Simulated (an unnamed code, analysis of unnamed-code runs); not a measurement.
# V_Cl in AlClO (Pmmn), charge 0

Aim: the structure, spin and electronic states of V_Cl in AlClO (Pmmn) with charge 0. The model is a cell of 144 host atoms with 1 Cl taken out.

Program: the unnamed code. Level of theory: plane-wave PAW DFT, PBEsol; relaxation and single points of a defect supercell. Results are calculated unless marked as measured.

## Step 1: The starting structure

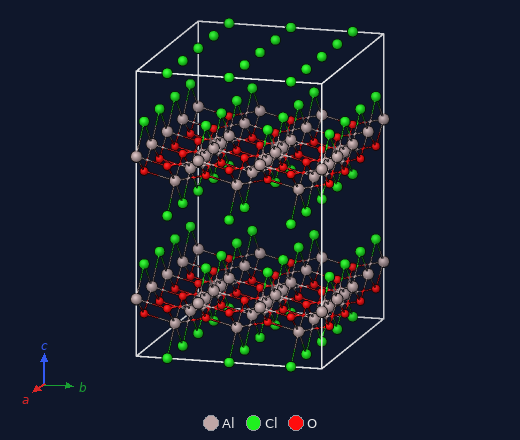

Start, viewed slightly off an axis; aluminium light grey, chlorine green, oxygen red. Bonds to atoms that aren't drawn are left out. Some periodic images of atoms are drawn too.

The cell holds 143 atoms: 48 Al, 47 Cl and 48 O. Cell: a = 12.555 Å, b = 10.914 Å, c = 16.575 Å, α = 90.0°, β = 90.0°, γ = 90.0°. It derives from AlClO (space group Pmmn). Nearest the centre at fractional (0.500, 0.667, 0.349): Al61 at 2.30 Å, Al97 at 2.30 Å, O107 at 2.89 Å, Cl63 at 3.14 Å, Cl134 at 3.14 Å, O53 at 3.20 Å, O89 at 3.20 Å, O65 at 3.20 Å.

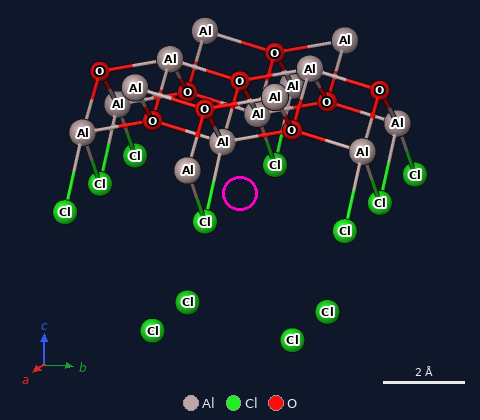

The atoms within 5 Å of the centre. A ring marks the centre wherever it is empty. Bonds to atoms that aren't drawn are left out.

Known beforehand: the electronic dielectric constant, (3.43, 2.94, 3.12), and the static one, (9.45, 5.08, 4.65), computed on the host (DFPT, PBEsol, on the LDA cell), and a cell off the functional's own equilibrium shifts the ionic part.

The cell's shortest repeat is 10.9 Å.

Spin is on, and the cell's moment is fixed at 1 μB.

## Step 2: Geometry, PBEsol

Each atom starts 0.08 Å or so off its site in a random direction: a symmetric start keeps its symmetry, and would miss off-centre moves and Jahn–Teller distortions. Forces are taken at the zone centre alone. The electron count is odd, so at least one spin is unpaired; this run locks the moment at 1 μB.

File q0_M1.relax_smeared/input.yaml:

```yaml
crystal:
  lattice:
    - [3.13885122, 0.0, 0.0]
    - [0.0, 3.63786706, 0.0]
    - [0.0, 0.0, 8.28747699]
  atoms:
    - { symbol: Al, position: [0.5, 0.0, 0.90070797] }
    - { symbol: Al, position: [0.0, 0.5, 0.09929203] }
    - { symbol: Cl, position: [0.0, 0.0, 0.69836152] }
    - { symbol: Cl, position: [0.5, 0.5, 0.30163848] }
    - { symbol: O, position: [0.5, 0.5, 0.95323127] }
    - { symbol: O, position: [0.0, 0.0, 0.04676873] }
  supercell: [4, 3, 2]
  defects: [{ vacancy: 98 }]
basis:
  ecutwfc: 420
  xc_grid: 2
hamiltonian:
  xc: pbesol
kpoints:
  mp_grid: { grid: [1, 1, 1] }
magnetization:
  spin_polarized: true
  initial_magnetization: 1
  spin_locking: { lock_magnetization: hard }
scf:
  occupations: { method: fermi_dirac, width: 0.01 }
  max_iter: 60
output:
  forces: true
  charged_corrections: { epsilon: [3.43, 2.94, 3.12], static_epsilon: [9.45, 5.08, 4.65] }
relax:
  f_tol: 0.01
  max_steps: 80
  random_displacement: { amplitude: 0.08, seed: 8 }
checkpoint:
  write: "../q0_M1.relax_smeared.run"
  compress: false
  write_wavefunctions: true
  write_every: 100000
```

Launch:

```console
$ dft run input.yaml --threads 4 --pin off --max-ram 7536MiB --backend cpu --events-out ev --progress --plain --runs-dir out
```

Numbers of over 12 decimals in the logs are rounded to 6 here.

Output:

```text
[... repeated set-up lines and file paths are left out, and long positions are rounded to six places ...]
Engine: dft, x86_64-unknown-linux-gnu
Pseudopotentials: kind: paw
Pseudopotential: Al, paw, valence charge 3, recommended cutoff 420 eV (normal), Al.paw
Pseudopotential: Cl, paw, valence charge 7, recommended cutoff 420 eV (normal), Cl.paw
Pseudopotential: O, paw, valence charge 6, recommended cutoff 420 eV (normal), O.paw
Functional definition: PBEsol
  exchange = pbesol_x
  correlation = pbesol_c
Crystal: 143 atoms, lattice volume = 2271.178 Å³
Basis set: ecut = 420 eV, 44383 PW (Γ), exchange–correlation on 180×150×240 points (8 copies of the dense FFT grid, shifted against one another)
Bands: 524, of which v1, the nominal top of the filled ones, is band 381 counted from 1 (380 counted from 0)
Symmetry: 1 space group operations
k-points: 1
Non-local potential: Al, projectors of the file, l = 0: 2, l = 1: 2, l = 2: 1
Non-local potential: Cl, projectors of the file, l = 0: 2, l = 1: 2, l = 2: 2
Non-local potential: O, projectors of the file, l = 0: 2, l = 1: 2, l = 2: 1
PAW form: soft (Blöchl's): semilocal exchange-correlation on the pseudo side does not see the compensation charge
PAW frozen core: Al, regenerated for the run's functional, and the local potential with it (the file was generated under x = pbe(κ = 0.804, μ = 0.219515), c = pbe(β = 0.066725))
PAW frozen core: Cl, regenerated for the run's functional, and the local potential with it (the file was generated under x = pbe(κ = 0.804, μ = 0.219515), c = pbe(β = 0.066725))
PAW frozen core: O, regenerated for the run's functional, and the local potential with it (the file was generated under x = pbe(κ = 0.804, μ = 0.219515), c = pbe(β = 0.066725))
PAW one-centre angular grid: Al, 110 points (default); XC on 64 Gauss nodes
PAW one-centre angular grid: Cl, 110 points (default); XC on 64 Gauss nodes
PAW one-centre angular grid: O, 110 points (default); XC on 64 Gauss nodes
Starting moments: Σ|m| = 1 μB on 143 of 143 sites
Initial wavefunctions: pseudopotential atomic-orbital guess
Functional: x = pbesol(κ = 0.804, μ = 0.123457), c = pbesol(β = 0.046)
SCF iter   1: F=—  HF=-102216.711219 eV  |F-HF|=—  |Δ(HF+E_count)|=         —  Δρ=3.79e-2 (↑3.76e-2 ↓3.79e-2)  dr2=1.70e2  dr2_m=9.47e-2  M=1.000 μB ∫|m|=1.021 μB  β_m=0.30  ethr=3.10e-3  ⟨swp⟩=8.0  Hψ=5780  notcnv=0  defer=104
preconditioner: auto → Resta (q_TF=auto, 2.274 Å⁻¹)  ε∞=3.3  [insulator: Δε(μ)=1.906 eV  Ē_g=13.299 eV  σ=0.010 eV  W_gap=1.00  n_scr=440 (ndim 8)  ℏωp=20.1 eV  f_vac=0.076  D(μ)=0.00/eV (n_scr^D=0)  ε∞_Penn≈3.3]
spin=Collinear: Resta preconditioning applied to the charge; magnetization (m = ρ↑ − ρ↓) channel mixes plain (no charge-response kernel on spin).
SCF iter   2: F=—  HF=-102180.475846 eV  |F-HF|=—  |Δ(HF+E_count)|=    3.62e1  Δρ=1.75e-2 (↑1.73e-2 ↓1.75e-2)  dr2=3.96e1  dr2_m=5.02e-2  M=1.000 μB ∫|m|=1.019 μB  β_m=0.41  ethr=3.10e-3  ⟨swp⟩=3.0  Hψ=1980  notcnv=0  defer=278
SCF iter   3: F=—  HF=-102170.347171 eV  |F-HF|=—  |Δ(HF+E_count)|=    1.01e1  Δρ=8.27e-3 (↑8.25e-3 ↓8.27e-3)  dr2=4.31e0  dr2_m=9.81e-3  M=1.000 μB ∫|m|=1.031 μB  β_m=0.63  ethr=3.10e-3  ⟨swp⟩=3.0  Hψ=1749  notcnv=0  defer=279
SCF iter   4: F=—  HF=-102169.351741 eV  |F-HF|=—  |Δ(HF+E_count)|=   9.95e-1  Δρ=1.32e-3 (↑1.32e-3 ↓1.30e-3)  dr2=1.11e-1  dr2_m=1.28e-4  M=1.000 μB ∫|m|=1.074 μB  β_m=0.71  ethr=5.66e-4  ⟨swp⟩=8.0  Hψ=1979  notcnv=0  defer=276
SCF iter   5: F=—  HF=-102169.384852 eV  |F-HF|=—  |Δ(HF+E_count)|=   3.31e-2  Δρ=4.34e-4 (↑4.20e-4 ↓4.34e-4)  dr2=1.22e-2  dr2_m=2.27e-5  M=1.000 μB ∫|m|=1.038 μB  β_m=0.74  ethr=1.46e-5  ⟨swp⟩=7.0  Hψ=1778  notcnv=0  defer=277
SCF iter   6: F=—  HF=-102169.392388 eV  |F-HF|=—  |Δ(HF+E_count)|=   7.54e-3  Δρ=2.33e-4 (↑2.30e-4 ↓2.33e-4)  dr2=3.68e-3  dr2_m=5.35e-6  M=1.000 μB ∫|m|=1.035 μB  β_m=0.70  ethr=1.60e-6  ⟨swp⟩=4.5  Hψ=1767  notcnv=0  defer=276
SCF iter   7: F=—  HF=-102169.393762 eV  |F-HF|=—  |Δ(HF+E_count)|=   1.37e-3  Δρ=4.43e-5 (↑4.43e-5 ↓4.40e-5)  dr2=2.82e-4  dr2_m=2.78e-7  M=1.000 μB ∫|m|=1.033 μB  β_m=0.77  ethr=4.84e-7  ⟨swp⟩=2.5  Hψ=1533  notcnv=0  defer=276
SCF iter   8: F=—  HF=-102169.394693 eV  |F-HF|=—  |Δ(HF+E_count)|=   9.31e-4  Δρ=2.22e-5 (↑2.20e-5 ↓2.22e-5)  dr2=4.90e-5  dr2_m=2.47e-8  M=1.000 μB ∫|m|=1.033 μB  β_m=0.77  ethr=3.70e-8  ⟨swp⟩=2.5  Hψ=1723  notcnv=0  defer=276
SCF iter   9: F=—  HF=-102169.394745 eV  |F-HF|=—  |Δ(HF+E_count)|=   5.18e-5  Δρ=1.25e-5 (↑1.24e-5 ↓1.25e-5)  dr2=1.14e-5  dr2_m=6.32e-9  M=1.000 μB ∫|m|=1.033 μB  β_m=0.69  ethr=6.44e-9  ⟨swp⟩=2.5  Hψ=1530  notcnv=0  defer=276
SCF iter  10: F=-102169.394749 eV  HF=-102169.394748 eV  |F-HF|=1.05e-6  |Δ(HF+E_count)|=   3.34e-6  Δρ=2.79e-6 (↑2.75e-6 ↓2.79e-6)  dr2=6.74e-7  dr2_m=2.71e-9  M=1.000 μB ∫|m|=1.033 μB  ethr=3.29e-10  ⟨swp⟩=3.0  Hψ=3370  notcnv=0
SCF 1 converged in 10 iterations: F = -102169.394749 eV  dr2 = 6.74e-7
  greatest PAW one-centre occupation: 0.909 electrons in one spin orbital (limit 2), on the Cl atom at site 62 (counted from 0), in its partial waves of l = 0
relax step   1: F+E_penalty+E_count = -102169.39474898 eV  Δ(F+E_penalty+E_count) = +0.000e0 eV  max|allowed force component| = 2.777e0 eV/Å  Δτ_max = 0.0000 Å  (10 SCF iters, dr2 threshold 2.50e-6 eV, accepted)
[... the SCF cycles and remarks between the steps are left out from here to the last step ...]
relax step   2: F+E_penalty+E_count = -102173.25110073 eV  Δ(F+E_penalty+E_count) = -3.856e0 eV  max|allowed force component| = 1.700e0 eV/Å  Δτ_max = 0.1147 Å  (6 SCF iters, dr2 threshold 1.00e-4 eV, accepted)
relax step   3: F+E_penalty+E_count = -102175.31312967 eV  Δ(F+E_penalty+E_count) = -2.062e0 eV  max|allowed force component| = 1.997e-1 eV/Å  Δτ_max = 0.1465 Å  (6 SCF iters, dr2 threshold 1.00e-4 eV, accepted)
relax step   4: F+E_penalty+E_count = -102175.34008951 eV  Δ(F+E_penalty+E_count) = -2.696e-2 eV  max|allowed force component| = 4.541e-2 eV/Å  Δτ_max = 0.0381 Å  (6 SCF iters, dr2 threshold 2.49e-6 eV, accepted)
relax step   5: F+E_penalty+E_count = -102175.34152477 eV  Δ(F+E_penalty+E_count) = -1.435e-3 eV  max|allowed force component| = 1.137e-2 eV/Å  Δτ_max = 0.0118 Å  (6 SCF iters, dr2 threshold 1.29e-7 eV, accepted)
SCF iter   1: F=—  HF=-102175.341346 eV  |F-HF|=—  |Δ(HF+E_count)|=         —  Δρ=1.12e-4 (↑1.12e-4 ↓1.12e-4)  dr2=7.34e-4  dr2_m=2.24e-6  M=1.000 μB ∫|m|=1.032 μB  β_m=0.30  ethr=1.25e-6  ⟨swp⟩=5.0  Hψ=2475  notcnv=0  defer=279
SCF iter   2: F=—  HF=-102175.341263 eV  |F-HF|=—  |Δ(HF+E_count)|=   8.29e-5  Δρ=8.13e-5 (↑8.12e-5 ↓8.13e-5)  dr2=3.83e-4  dr2_m=1.19e-6  M=1.000 μB ∫|m|=1.032 μB  β_m=0.65  ethr=9.64e-8  ⟨swp⟩=2.0  Hψ=1584  notcnv=0  defer=279
SCF iter   3: F=—  HF=-102175.341198 eV  |F-HF|=—  |Δ(HF+E_count)|=   6.49e-5  Δρ=1.32e-5 (↑1.30e-5 ↓1.32e-5)  dr2=1.15e-5  dr2_m=1.64e-8  M=1.000 μB ∫|m|=1.032 μB  β_m=0.63  ethr=5.03e-8  ⟨swp⟩=2.0  Hψ=1314  notcnv=0  defer=279
SCF iter   4: F=—  HF=-102175.341710 eV  |F-HF|=—  |Δ(HF+E_count)|=   5.12e-4  Δρ=5.28e-6 (↑5.28e-6 ↓5.06e-6)  dr2=2.08e-6  dr2_m=3.65e-9  M=1.000 μB ∫|m|=1.032 μB  β_m=0.71  ethr=1.51e-9  ⟨swp⟩=2.0  Hψ=1522  notcnv=0  defer=279
SCF iter   5: F=—  HF=-102175.341710 eV  |F-HF|=—  |Δ(HF+E_count)|=   9.45e-8  Δρ=1.27e-6 (↑1.23e-6 ↓1.27e-6)  dr2=1.53e-7  dr2_m=3.35e-10  M=1.000 μB ∫|m|=1.032 μB  β_m=0.70  ethr=2.73e-10  ⟨swp⟩=2.0  Hψ=1472  notcnv=0  defer=279
SCF iter   6: F=-102175.341710 eV  HF=-102175.341710 eV  |F-HF|=1.20e-8  |Δ(HF+E_count)|=   2.99e-8  Δρ=4.10e-7 (↑4.10e-7 ↓4.02e-7)  dr2=1.47e-8  dr2_m=5.30e-11  M=1.000 μB ∫|m|=1.032 μB  ethr=1.31e-11  ⟨swp⟩=4.0  Hψ=2559  notcnv=0
SCF 6 converged in 6 iterations: F = -102175.341710 eV  dr2 = 1.47e-8
relax step   6: F+E_penalty+E_count = -102175.34171029 eV  Δ(F+E_penalty+E_count) = -1.855e-4 eV  max|allowed force component| = 2.562e-3 eV/Å  Δτ_max = 0.0033 Å  (6 SCF iters, accepted)
NSCF: frozen V_eff on 1 k-points
the band table was solved once a step of the walk had ended and its energy, with any forces and stress, was formed, with the checks that follow a solve (5019 applications of the Hamiltonian). They found nothing against the state; [...]
SCF converged after 6 iterations
Stability checked in part: among states of this total moment the steps that led to this state did not find it unstable. No probe was made; neither looks for a lower state of another moment (fixed_total_moment; see scf.lower_state_search)
Magnetization: 1.0000 μB (381.0000 up, 380.0000 down)
Absolute magnetization: 1.0363 μB (∫|ρ↑−ρ↓|, with the PAW one-centre terms)
Spin contamination: 0.0018 ħ² per cell (⟨S²⟩ above its minimum at these occupations)
Per-site moments (μB) at R_I (Å): [(6.149700688469014e-5, 0.771683), (1.7251467804180307e-6, 0.771419), (3.8816309552124916e-5, 0.948137), [... 140 left out ...]
Free energy (F): -102175.341710 eV
Harris-Foulkes:  -102175.341710 eV  (|F-HF|=1.20e-8)
Internal energy: -102175.341710 eV  (E = F + TS)
E sigma→0 (E₀):  -102175.341710 eV
Fermi energy:    6.821062 (↑ 7.417822, ↓ 5.264064) eV
--- Per-component energies (eV) ---
  E_band       = -2131.093742
  E_kinetic    = 17398.803520
  E_local      = -48325.371804  (includes V_loc(G=0)·N_el)
  E_nonlocal   = 4112.074265
  E_hartree    = 19094.396225
  E_xc         = -10465.389458
  E_vxc        = -11723.100552  (∫ρ·V_xc dr)
  E_paw        = -59322.689445  (= ΣΔE_a)
  E_vpaw       = -1782.415125  (= ΣTr[D̂ρ^β])
  E_aug_tail   = 0.123867  (compensation charges beyond the density's cutoff)
  E_ewald      = -24673.587682
  E_core_change = 6.298802  (= ΣΔE_core)
  E_smearing   = -0.000000  (= −TS)
  E_closure    = 0.000000  (closes the sum)
  Σ components = -102175.341710   (vs F -102175.341710, Δ=0.00e0)
--- Forces (eV/Å), atoms counted from 1 ---
  atom   1  Al    -0.00034472     0.00017926     0.00194951
  atom   2  Al    -0.00010800     0.00002011    -0.00124790
  [... 50 atoms left out ...]
  atom  53  O      0.00073650     0.00039580    -0.00181586
  [... 7 atoms left out ...]
  atom  61  Al    -0.00119323    -0.00004362     0.00091084
  [... 1 atom left out ...]
  atom  63  Cl     0.00057281    -0.00000385    -0.00138210
  [... 1 atom left out ...]
  atom  65  O      0.00060187    -0.00059016    -0.00161359
  [... 21 atoms left out ...]
  atom  87  Cl    -0.00002654     0.00013259    -0.00141194
  [... 1 atom left out ...]
  atom  89  O     -0.00079736     0.00057303    -0.00183315
  [... 7 atoms left out ...]
  atom  97  Al     0.00131943    -0.00006241     0.00125317
  [... 2 atoms left out ...]
  atom 100  O     -0.00070892    -0.00074455    -0.00156356
  [... 6 atoms left out ...]
  atom 107  O      0.00005603     0.00014629    -0.00138288
  [... 26 atoms left out ...]
  atom 134  Cl    -0.00061289    -0.00001910    -0.00112552
  [... 9 atoms left out ...]
  max |Σ_I F_I| component: 1.27e-5 eV/Å
--- Band table (eV) ---
  k-point 0 ↑: bands = ["-15.9954", "-15.9922", "-15.5613", "-15.5574", [... 516 left out ...] "13.3506", "13.3719", "13.4114", "13.4354"]
  k-point 0 ↓: bands = ["-15.9954", "-15.9833", "-15.5574", "-15.5573", [... 516 left out ...] "13.3936", "13.4079", "13.4281", "13.4484"]
--- Relaxed structure (6 steps of the walk, 6 accepted, 0 SCFs on fresh bases) ---
  F+E_penalty+E_count = -102175.34171029 eV   max|allowed force component| = 2.562e-3 eV/Å
  atoms:
    - { symbol: Al, position: [0.124755, 0.000118, 0.450405] }
    - { symbol: Al, position: [-0.001033, 0.166377, 0.049518] }
    [... 50 atoms left out ...]
    - { symbol: O, position: [0.376251, 0.499831, 0.478946] }
    [... 7 atoms left out ...]
    - { symbol: Al, position: [0.380180, 0.666932, 0.453096] }
    [... 1 atom left out ...]
    - { symbol: Cl, position: [0.259067, 0.666927, 0.349453] }
    [... 1 atom left out ...]
    - { symbol: O, position: [0.376253, 0.834033, 0.478943] }
    [... 21 atoms left out ...]
    - { symbol: Cl, position: [0.499521, 0.337010, 0.350437] }
    [... 1 atom left out ...]
    - { symbol: O, position: [0.622796, 0.499831, 0.478945] }
    [... 7 atoms left out ...]
    - { symbol: Al, position: [0.618865, 0.666932, 0.453091] }
    [... 2 atoms left out ...]
    - { symbol: O, position: [0.622794, 0.834033, 0.478943] }
    [... 6 atoms left out ...]
    - { symbol: O, position: [0.499522, 0.666931, 0.530357] }
    [... 26 atoms left out ...]
    - { symbol: Cl, position: [0.739975, 0.666927, 0.349449] }
    [... 9 atoms left out ...]
```

The job ended after 3 min (4 threads of Intel Xeon 6975P-C (Granite Rapids), shared host; peak memory 6.1 GiB).

The steps of the relaxation:

```csv
step,energy less that of the first step (eV),largest force component (eV/Å)
1,0.0000,2.7771
2,-3.8564,1.6997
3,-5.9184,0.1997
4,-5.9453,0.0454
5,-5.9468,0.0114
6,-5.9470,0.0026
```

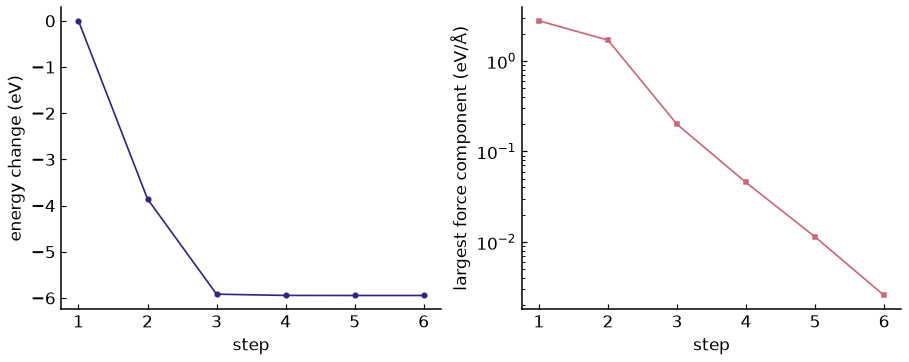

Energy and largest force along the relaxation.

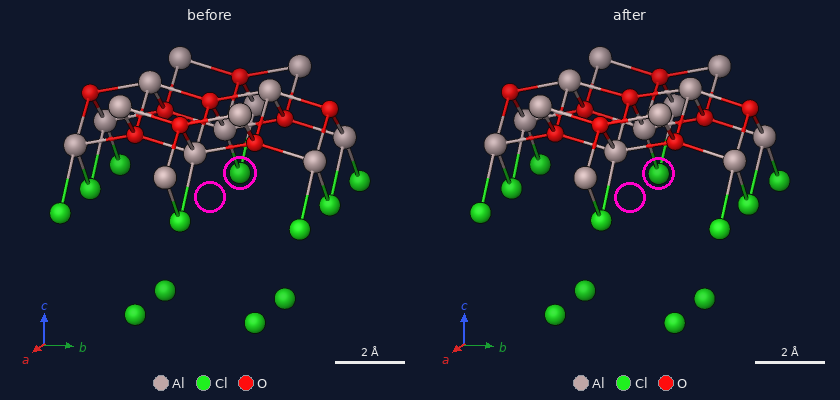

Before and after: the atoms that start within 5 Å of the centre. Cl63, which moves most, is ringed if it is among them. A ring with no atom in it marks the empty centre. Bonds to atoms that aren't drawn are left out.

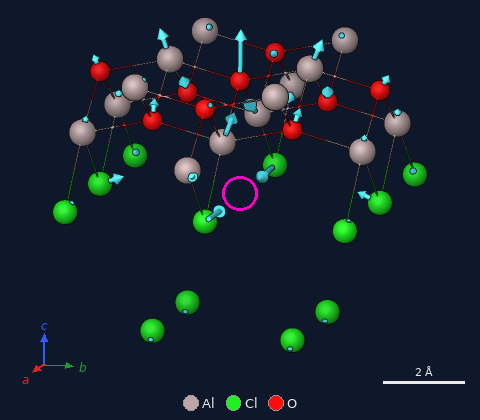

Displacements in the relaxation from the typed sites near the centre, exaggerated, the mean shift taken out; the longest in the cell stands for 0.12 Å. A ring marks the centre wherever it is empty. Bonds to atoms that aren't drawn are left out.

The atoms that moved most (Å, from the sites as typed, ahead of the random displacement, the mean shift of all atoms taken out):

```csv
atom,dx,dy,dz,length
Cl63,0.123,0.003,-0.001,0.123
Cl134,-0.116,0.003,-0.001,0.116
O107,0.004,0.003,0.110,0.110
Al61,0.075,0.003,0.040,0.085
Al97,-0.068,0.003,0.040,0.079
Al103,0.004,0.023,0.053,0.058
Al92,0.004,-0.017,0.053,0.056
Cl105,0.017,0.026,0.032,0.045
```

The largest force component ends at 0.0026 eV/Å, within the tolerance of 0.01 eV/Å. The energy fell by 5.95 eV, counted from the randomly displaced start.

The atoms nearest to the centre after the run:

```
 atom  distance (Å)
 Al97         2.279
 Al61         2.287
 O107         3.003
Cl134         3.013
 Cl63         3.025
  O89         3.212
 O100         3.215
  O53         3.218
  O65         3.221
```

[end of part 1 of 2]

[Logs are printed without paths, hosts, clocks, repeated set-up lines and the standing remarks that a program may print on its own settings, such as how far it seeks lower states.]

[Hosts, paths, dates, database ids (printed as entryN), source tags and the programs' standing remarks are cut or masked in the printed files.]

[A defect's name tells the site on which it was built; relaxed atoms can leave that site.]

[For some hosts the program warned that the k-mesh of the response run may be too coarse for force constants and the static dielectric constant; such warnings are not shown here.]
